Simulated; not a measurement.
**Li2MnO3: paramagnetic NMR shifts**

How far does Mn shift the 7Li and 17O resonances of Li2MnO3 at 340 K?

Main program and level: unnamed code; DFT, PBEsol+U, plane-wave PAW, default files (PAW set soft_2), collinear spin, scalar-relativistic.

**1. The starting structure**

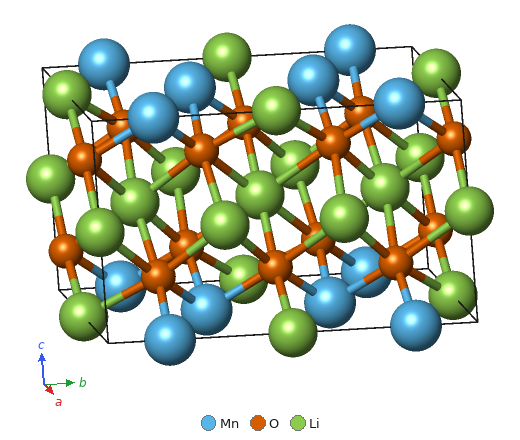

Start, viewed slightly off an axis; manganese blue, oxygen orange, lithium green. This picture shows the conventional cell, with its axes. Some periodic images of atoms are drawn too.

The cell is an entry of the Crystallography Open Database; it need not be the form that is stable at ambient conditions. The atoms were relaxed beforehand at this level of theory at fixed cell, with all moments parallel.

**2. All moments parallel**

With all Mn moments parallel, the spin density at each nucleus is that of the fully magnetised paramagnet. A Hubbard U holds the open shell closer to the ion than the plain functional does, which changes how much spin reaches the ligands.

Input file input.yaml:

```yaml
crystal:
  lattice:
    - [2.4583, -4.25325, 0.0]
    - [2.4583, 4.25325, 0.0]
    - [-1.6627116951, 0.0, 4.7278458846]
  atoms:
    - { symbol: Mn, position: [0.1670874965, 0.8329125035, 0.0], spin: 3.0 }
    - { symbol: Mn, position: [0.8329125035, 0.1670874965, 0.0], spin: 3.0 }
    - { symbol: O, position: [0.5753523834, 0.9320316281, 0.2241777842] }
    - { symbol: O, position: [0.0679683719, 0.4246476166, 0.7758222158] }
    - { symbol: O, position: [0.4246476166, 0.0679683719, 0.7758222158] }
    - { symbol: O, position: [0.9320316281, 0.5753523834, 0.2241777842] }
    - { symbol: O, position: [0.7800712054, 0.7800712054, 0.7725253302] }
    - { symbol: O, position: [0.2199287946, 0.2199287946, 0.2274746698] }
    - { symbol: Li, position: [0.661447519, 0.338552481, 0.5] }
    - { symbol: Li, position: [0.338552481, 0.661447519, 0.5] }
    - { symbol: Li, position: [0.0, 0.0, 0.5] }
    - { symbol: Li, position: [0.5, 0.5, 0.0] }
magnetization:
  spin_polarized: true
kpoints:
  mp_grid: { grid: [5, 5, 5] }
scf:
  lower_state_search: "off"
  occupations: { method: fermi_dirac, width: 0.02 }
hamiltonian:
  xc: pbesol
  hubbard: [{ species: Mn, l: d, u_eff: 3.9 }]
output:
  efg:
    contact_densities: true
    quadrupole_moments_barn: { Mn: 0.33, O: -0.02558, Li: -0.0401 }
  forces: false
  write_density: true
  write_potential: true
  elf: true
  volumetric_format: npy
```

Run with:

```bash
$ dft run input.yaml --threads 4 --pin off --max-ram 8192MiB --backend cpu --events-out ev --progress --plain --runs-dir out
```

Numbers of over 12 decimals in the logs are rounded to 6 here.

The log of the run:

```text
[a pick of lines, long numbers rounded; other set-up, energy and force rows are left out]
Functional definition: PBEsol
Crystal: 12 atoms, lattice volume = 98.866 Å³
Basis set: ecut = 420 eV, 1953 PW (Γ)
Symmetry: 4 space group operations
Magnetic group: BNS 12.58 (UNI 65), of the structure as read, at distance tolerance 4.6e-5 Å
k-points: 39 of 125
Functional: x = pbesol(κ = 0.804, μ = 0.123457), c = pbesol(β = 0.046)
SCF iter   1: F=—  HF=-11923.157111 eV  |F-HF|=—  |Δ(HF+E_count)|=         —  Δρ=1.42e-1 (↑1.42e-1 ↓1.33e-1)  dr2=7.46e1  dr2_m=4.52e-1  M=5.763 μB ∫|m|=6.238 μB  β_m=0.30  ethr=3.10e-3  ⟨swp⟩=6.1  Hψ=15277  notcnv=0
preconditioner: auto → Kerker (q_TF=auto, 2.623 Å⁻¹)  [metal: Δε(μ)=0.009 eV  Ē_g=13.136 eV  σ=0.020 eV  W_gap=0.12  n_scr=26 (ndim 8)  ℏωp=27.4 eV  f_vac=0.000  D(μ)=5.80/eV (n_scr^D=62)]
SCF iter   2: F=—  HF=-11917.392438 eV  |F-HF|=—  |Δ(HF+E_count)|=    5.76e0  Δρ=6.29e-2 (↑3.84e-2 ↓6.29e-2)  dr2=4.75e0  dr2_m=8.66e-1  M=6.000 μB ∫|m|=6.928 μB  β_m=0.30  ethr=3.10e-3  ⟨swp⟩=3.4  Hψ=9363  notcnv=0  defer=599
preconditioner: auto → Resta (q_TF=auto, 2.623 Å⁻¹)  ε∞=4.9  [insulator: Δε(μ)=1.666 eV  Ē_g=13.894 eV  σ=0.020 eV  W_gap=1.00  n_scr=26 (ndim 8)  ℏωp=27.4 eV  f_vac=0.000  D(μ)=0.00/eV (n_scr^D=0)  ε∞_Penn≈4.9]
SCF iter   3: F=—  HF=-11917.571227 eV  |F-HF|=—  |Δ(HF+E_count)|=   1.79e-1  Δρ=3.07e-2 (↑3.07e-2 ↓2.63e-2)  dr2=5.64e-1  dr2_m=5.56e-1  M=6.000 μB ∫|m|=6.987 μB  β_m=0.38  ethr=3.10e-3  ⟨swp⟩=3.1  Hψ=8207  notcnv=0  defer=624
SCF iter   4: F=—  HF=-11918.168882 eV  |F-HF|=—  |Δ(HF+E_count)|=   5.98e-1  Δρ=2.18e-2 (↑1.45e-2 ↓2.18e-2)  dr2=4.16e-1  dr2_m=1.61e-1  M=6.000 μB ∫|m|=6.955 μB  β_m=0.54  ethr=7.23e-4  ⟨swp⟩=2.4  Hψ=5976  notcnv=0  defer=624
SCF iter   5: F=—  HF=-11918.576034 eV  |F-HF|=—  |Δ(HF+E_count)|=   4.07e-1  Δρ=5.00e-3 (↑5.00e-3 ↓2.90e-3)  dr2=5.31e-2  dr2_m=2.95e-3  M=6.000 μB ∫|m|=6.903 μB  β_m=0.75  ethr=5.34e-4  ⟨swp⟩=3.4  Hψ=8109  notcnv=0  defer=624
SCF iter   6: F=—  HF=-11918.576469 eV  |F-HF|=—  |Δ(HF+E_count)|=   4.35e-4  Δρ=1.65e-3 (↑1.65e-3 ↓1.35e-3)  dr2=4.36e-3  dr2_m=8.04e-4  M=6.000 μB ∫|m|=6.848 μB  β_m=0.76  ethr=6.80e-5  ⟨swp⟩=2.9  Hψ=5725  notcnv=0  defer=624
SCF iter   7: F=—  HF=-11918.576981 eV  |F-HF|=—  |Δ(HF+E_count)|=   5.12e-4  Δρ=1.03e-3 (↑8.35e-4 ↓1.03e-3)  dr2=2.04e-3  dr2_m=2.87e-4  M=6.000 μB ∫|m|=6.832 μB  β_m=0.82  ethr=5.58e-6  ⟨swp⟩=2.0  Hψ=6240  notcnv=0  defer=624
SCF iter   8: F=—  HF=-11918.577188 eV  |F-HF|=—  |Δ(HF+E_count)|=   2.07e-4  Δρ=4.79e-4 (↑4.62e-4 ↓4.79e-4)  dr2=3.71e-4  dr2_m=8.75e-5  M=6.000 μB ∫|m|=6.818 μB  β_m=0.75  ethr=2.61e-6  ⟨swp⟩=2.0  Hψ=6185  notcnv=0  defer=624
SCF iter   9: F=—  HF=-11918.577199 eV  |F-HF|=—  |Δ(HF+E_count)|=   1.02e-5  Δρ=2.99e-4 (↑2.99e-4 ↓1.25e-4)  dr2=3.25e-5  dr2_m=3.89e-5  M=6.000 μB ∫|m|=6.806 μB  β_m=0.88  ethr=4.76e-7  ⟨swp⟩=2.0  Hψ=7009  notcnv=0  defer=624
SCF iter  10: F=—  HF=-11918.577234 eV  |F-HF|=—  |Δ(HF+E_count)|=   3.52e-5  Δρ=1.75e-4 (↑1.75e-4 ↓3.80e-5)  dr2=4.16e-5  dr2_m=4.30e-6  M=6.000 μB ∫|m|=6.798 μB  β_m=0.94  ethr=4.17e-8  ⟨swp⟩=2.3  Hψ=5748  notcnv=0  defer=624
SCF iter  11: F=-11918.577232 eV  HF=-11918.577231 eV  |F-HF|=7.54e-8  |Δ(HF+E_count)|=   2.37e-6  Δρ=1.08e-5 (↑9.96e-6 ↓1.08e-5)  dr2=4.64e-8  dr2_m=8.43e-8  M=6.000 μB ∫|m|=6.796 μB  β_m=0.97  ethr=1.28e-10  ⟨swp⟩=9.5  Hψ=19861  notcnv=0
iter 12 met the thresholds in force, and the SCF goes on: an eigenvalue changes by 1.02 meV, over its tolerance of 0.50 meV (output.eigenvalues, Limitations)
SCF iter  12: F=-11918.577232 eV  HF=-11918.577232 eV  |F-HF|=5.60e-8  |Δ(HF+E_count)|=   1.34e-7  Δρ=7.06e-6 (↑7.06e-6 ↓2.25e-6)  dr2=7.57e-8  dr2_m=7.90e-9  M=6.000 μB ∫|m|=6.795 μB  β_m=0.98  ethr=5.94e-11  ⟨swp⟩=1.0  Hψ=10573  notcnv=0
SCF iter  13: F=-11918.577232 eV  HF=-11918.577232 eV  |F-HF|=4.00e-11  |Δ(HF+E_count)|=   1.77e-9  Δρ=3.07e-7 (↑2.93e-7 ↓3.07e-7)  dr2=4.45e-10  dr2_m=2.11e-11  M=6.000 μB ∫|m|=6.795 μB  ethr=5.94e-11  ⟨swp⟩=1.0  Hψ=10221  notcnv=0
SCF 1 converged in 13 iterations: F = -11918.577232 eV  dr2 = 4.45e-10
SCF converged after 13 iterations
an eigenvalue changed by more than its tolerance at an iteration that met the thresholds in force, so the SCF went on 1 time: the last check found none over its tolerance
Magnetization: 6.0000 μB (42.0000 up, 36.0000 down)
Absolute magnetization: 6.8224 μB (∫|ρ↑−ρ↓|, with the PAW one-centre terms)
Per-site moments (μB) at R_I (Å): [(2.671233, 0.784519), (2.671233, 0.784519), (-0.032986, 0.784519), (-0.032986, 0.784519), (-0.032986, 0.784519), (-0.032986, 0.784519), (-0.030347, 0.790357), (-0.030347, 0.790357), (0.000647665, 0.837688), (0.000647665, 0.837688), (0.000677825, 0.826505), (0.00533708, 0.844329)]
Free energy (F): -11918.577232 eV
Fermi energy:    8.510093 eV
--- PAW observables at the nuclei: V_zz in 10²¹ V/m², potentials from the cell's mean, atoms counted from 1 ---
  atom   1  Mn V_zz =    +0.467365   η = 0.2615   by run symmetry: allowed   C_q = +3.7293 MHz
            electrostatic potential = -3025.703087 V   contact ρ = 87598.249592 e/Å³   contact ρ_s (e/Å³): all electrons -1.970473, valence +4.876879
  atom   2  Mn V_zz =    +0.467365   η = 0.2615   by run symmetry: allowed   C_q = +3.7293 MHz
            electrostatic potential = -3025.703087 V   contact ρ = 87598.249592 e/Å³   contact ρ_s (e/Å³): all electrons -1.970473, valence +4.876879
  atom   3  O  V_zz =    -7.233147   η = 0.3289   by run symmetry: allowed   C_q = +4.4739 MHz
            electrostatic potential = -622.651424 V   contact ρ = 2143.458326 e/Å³   contact ρ_s (e/Å³): all electrons +0.059178, valence -0.003360
  atom   4  O  V_zz =    -7.233147   η = 0.3289   by run symmetry: allowed   C_q = +4.4739 MHz
            electrostatic potential = -622.651424 V   contact ρ = 2143.458326 e/Å³   contact ρ_s (e/Å³): all electrons +0.059178, valence -0.003360
  atom   5  O  V_zz =    -7.233147   η = 0.3289   by run symmetry: allowed   C_q = +4.4739 MHz
            electrostatic potential = -622.651424 V   contact ρ = 2143.458326 e/Å³   contact ρ_s (e/Å³): all electrons +0.059178, valence -0.003360
  atom   6  O  V_zz =    -7.233147   η = 0.3289   by run symmetry: allowed   C_q = +4.4739 MHz
            electrostatic potential = -622.651424 V   contact ρ = 2143.458326 e/Å³   contact ρ_s (e/Å³): all electrons +0.059178, valence -0.003360
  atom   7  O  V_zz =    -7.010243   η = 0.2963   by run symmetry: allowed   C_q = +4.3360 MHz
            electrostatic potential = -622.636352 V   contact ρ = 2143.238816 e/Å³   contact ρ_s (e/Å³): all electrons +0.038620, valence -0.017938
  atom   8  O  V_zz =    -7.010243   η = 0.2963   by run symmetry: allowed   C_q = +4.3360 MHz
            electrostatic potential = -622.636352 V   contact ρ = 2143.238816 e/Å³   contact ρ_s (e/Å³): all electrons +0.038620, valence -0.017938
  atom   9  Li V_zz =    +0.073085   η = 0.2326   by run symmetry: allowed   C_q = -0.0709 MHz
            electrostatic potential = -171.103884 V   contact ρ = 92.985863 e/Å³   contact ρ_s (e/Å³): all electrons +0.033596, valence +0.033080
  atom  10  Li V_zz =    +0.073085   η = 0.2326   by run symmetry: allowed   C_q = -0.0709 MHz
            electrostatic potential = -171.103884 V   contact ρ = 92.985863 e/Å³   contact ρ_s (e/Å³): all electrons +0.033596, valence +0.033080
  atom  11  Li V_zz =    -0.137137   η = 0.0412   by run symmetry: allowed   C_q = +0.1330 MHz
            electrostatic potential = -171.134645 V   contact ρ = 93.000087 e/Å³   contact ρ_s (e/Å³): all electrons +0.035428, valence +0.034895
  atom  12  Li V_zz =    -0.013647   η = 0.9420   by run symmetry: allowed   C_q = +0.0132 MHz
            electrostatic potential = -171.633949 V   contact ρ = 93.055497 e/Å³   contact ρ_s (e/Å³): all electrons +0.069526, valence +0.068965
--- Band table (eV; the first three rows and the last of 78) ---
  k-point 0 ↑: bands = ["-73.4882", "-73.4732", "-42.3436", "-42.3426", "-42.2932", "-42.2700", "-42.2651", "-42.2626", "-34.7518", "-34.7139", "-34.6993", "-34.2850", "-10.5640", "-9.0239", "-8.9587", "-8.9403", "-8.9110", "-8.9069", "1.0382", "1.5451", "1.5470", "2.0297", "2.0573", "2.0685", "2.9473", "2.9936", "3.8314", "3.9722", "4.2508", "4.2910", "4.7468", "5.5069", "5.5110", "5.6394", "6.2010", "6.2695", "6.3295", "6.7574", "6.8272", "7.0439", "7.2609", "7.2803", "9.9841", "10.0053", "10.5158", "10.5258", "15.0605", "16.3628", "18.6440", "19.0192", "19.0231", "19.1332", "21.0278", "21.2439"]
  k-point 1 ↑: bands = ["-73.4881", "-73.4732", "-42.3436", "-42.3426", "-42.2933", "-42.2700", "-42.2651", "-42.2626", "-34.7513", "-34.7137", "-34.6995", "-34.2852", "-10.5159", "-9.0882", "-8.9569", "-8.9568", "-8.9086", "-8.9076", "1.2106", "1.5431", "1.5544", "1.9149", "2.0490", "2.2059", "2.9607", "3.0143", "3.7500", "3.7808", "4.4788", "4.5166", "4.7223", "5.1314", "5.5626", "5.8598", "6.0340", "6.2480", "6.2543", "6.7835", "6.7997", "6.9207", "7.2390", "7.2584", "9.9905", "9.9945", "10.5262", "10.5414", "15.4133", "16.4989", "18.7473", "18.9262", "18.9527", "19.1702", "21.0619", "21.2471"]
  k-point 2 ↑: bands = ["-73.4880", "-73.4732", "-42.3436", "-42.3425", "-42.2934", "-42.2700", "-42.2650", "-42.2626", "-34.7505", "-34.7134", "-34.6997", "-34.2854", "-10.4264", "-9.2193", "-8.9618", "-8.9539", "-8.9112", "-8.9080", "1.5157", "1.5302", "1.5702", "1.9644", "2.0405", "2.1441", "2.9812", "3.0027", "3.8041", "3.8766", "4.3877", "4.5311", "4.7374", "5.2802", "5.5466", "5.6069", "5.7134", "6.2605", "6.2745", "6.6869", "6.7819", "6.8987", "7.2039", "7.2219", "9.9868", "9.9882", "10.5319", "10.5764", "16.1003", "16.6964", "18.6216", "18.9696", "18.9994", "19.1154", "21.0305", "21.2693"]
  k-point 38 ↓: bands = ["-70.0692", "-70.0614", "-39.0363", "-39.0035", "-38.9529", "-38.9402", "-38.9275", "-38.9258", "-34.7313", "-34.7198", "-34.7006", "-34.2737", "-9.9583", "-9.3572", "-9.1300", "-8.9989", "-8.9792", "-8.8932", "2.6919", "3.0164", "3.3742", "3.4968", "3.5808", "4.0756", "4.1497", "4.4304", "4.6217", "5.1043", "5.4093", "5.5580", "5.6299", "5.9987", "6.2125", "6.3761", "6.6930", "6.9182", "10.7037", "10.7944", "10.9706", "11.1520", "11.3593", "11.4507", "11.7996", "12.0174", "12.1882", "12.3537", "17.5457", "17.8444", "18.1897", "18.7124", "19.6264", "19.8666", "21.0383", "21.1170"]
Occupation matrices written to <dir>
```

Wall time 16 s (4 threads of Arm Neoverse V1, shared host); peak memory 0.74 GiB.

The cell holds 6.00 μB on 2 Mn, so S = 1.50. The contact field is B = (2μ₀/3) μB ρ_s, 7.769 T for 1 e/Å³, and A_iso = γB/(2πS) sums over all ions. The valence part leaves out the polarisation of the shells that the files keep in the core (H has none; for Li and Na most or all inner electrons count as valence):

| site | atom | atoms in cell | links to Mn | field (T) | valence part (T) | A_iso (MHz) |
| --- | --- | --- | --- | --- | --- | --- |
| Li(1) | 9 | 2 | 8 Mn through links of 91 to 95° (8) and 172° (4) | 0.261 | 0.257 | 2.88 |
| Li(2) | 11 | 1 | 8 Mn through links of 91 to 95° (8) and 173° (4) | 0.275 | 0.271 | 3.04 |
| Li(3) | 12 | 1 | 6 Mn through links of 91° (12) | 0.540 | 0.536 | 5.96 |
| O(1) | 3 | 4 | bonded to 2 Mn at 1.90 Å | 0.460 | -0.0261 | -1.77 |
| O(2) | 7 | 2 | bonded to 2 Mn at 1.92 Å | 0.300 | -0.139 | -1.16 |

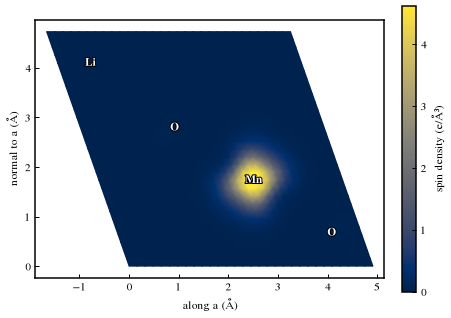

Spin density in the ac plane of the conventional cell at fractional y = 0.161, with atoms of Mn and O and Li within 0.2 Å of it. The map starts off the cell's origin, so that atoms lie inside it.

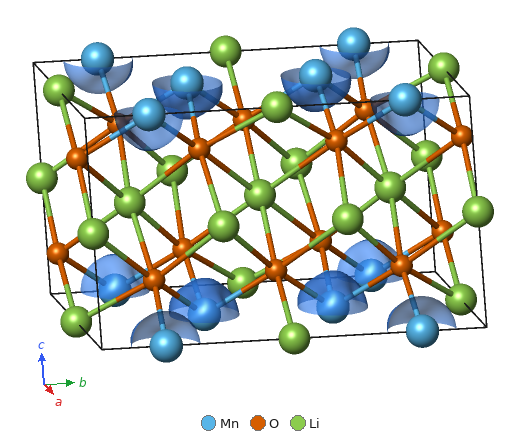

Surface of spin density = 0.42 e/Å³, which holds about 70 % of the integral of its size.

**3. Reversing single moments**

Above the ordering point the moments are not free: their couplings set the Weiss constant, which scales every shift. Reversing one ion measures these couplings, and shows at once how much of each shift that ion sends.

Edit input.yaml of step 2 so:

```diff
@@ -6,4 +6,4 @@
   atoms:
-    - { symbol: Mn, position: [0.1670874965, 0.8329125035, 0.0], spin: 3.0 }
-    - { symbol: Mn, position: [0.8329125035, 0.1670874965, 0.0], spin: 3.0 }
+    - { symbol: Mn, position: [0.1670874965, 0.8329125035, 0.0], spin: -2.7 }
+    - { symbol: Mn, position: [0.8329125035, 0.1670874965, 0.0], spin: 2.7 }
     - { symbol: O, position: [0.5753523834, 0.9320316281, 0.2241777842] }
@@ -33,5 +33 @@
   forces: false
-  write_density: true
-  write_potential: true
-  elf: true
-  volumetric_format: npy
```

The log of the run:

```text
[a pick of lines, long numbers rounded; other set-up, energy and force rows are left out]
[...]
atom   1  Mn V_zz =    +0.551734   η = 0.3614   by run symmetry: allowed   C_q = +4.4025 MHz
[...]
atom   2  Mn V_zz =    +0.551748   η = 0.3614   by run symmetry: allowed   C_q = +4.4026 MHz
[...]
atom   3  O  V_zz =    -6.893278   η = 0.3880   by run symmetry: allowed   C_q = +4.2636 MHz
[...]
atom   4  O  V_zz =    -6.893278   η = 0.3880   by run symmetry: allowed   C_q = +4.2636 MHz
[...]
atom   5  O  V_zz =    -6.893282   η = 0.3880   by run symmetry: allowed   C_q = +4.2636 MHz
[...]
atom   6  O  V_zz =    -6.893282   η = 0.3880   by run symmetry: allowed   C_q = +4.2636 MHz
[...]
atom   7  O  V_zz =    -6.726536   η = 0.3525   by run symmetry: allowed   C_q = +4.1605 MHz
[...]
atom   8  O  V_zz =    -6.726536   η = 0.3525   by run symmetry: allowed   C_q = +4.1605 MHz
[...]
atom   9  Li V_zz =    +0.071924   η = 0.2314   by run symmetry: allowed   C_q = -0.0697 MHz
[...]
atom  10  Li V_zz =    +0.071930   η = 0.2316   by run symmetry: allowed   C_q = -0.0697 MHz
[...]
atom  11  Li V_zz =    -0.135247   η = 0.0588   by run symmetry: allowed   C_q = +0.1311 MHz
[...]
atom  12  Li V_zz =    -0.013025   η = 0.9422   by run symmetry: allowed   C_q = +0.0126 MHz
[...]
Occupation matrices written to <dir>
```

It took 21 s on 4 threads; peak memory 0.68 GiB; 81 s of CPU time.

[end of part 1 of 2]

[Logs are printed without paths, hosts, clocks, repeated set-up lines and the standing remarks that a program may print on its own settings, such as how far it seeks lower states.]

[Hosts, paths, dates, database ids (printed as entryN), source tags and the programs' standing remarks are cut or masked in the printed files.]
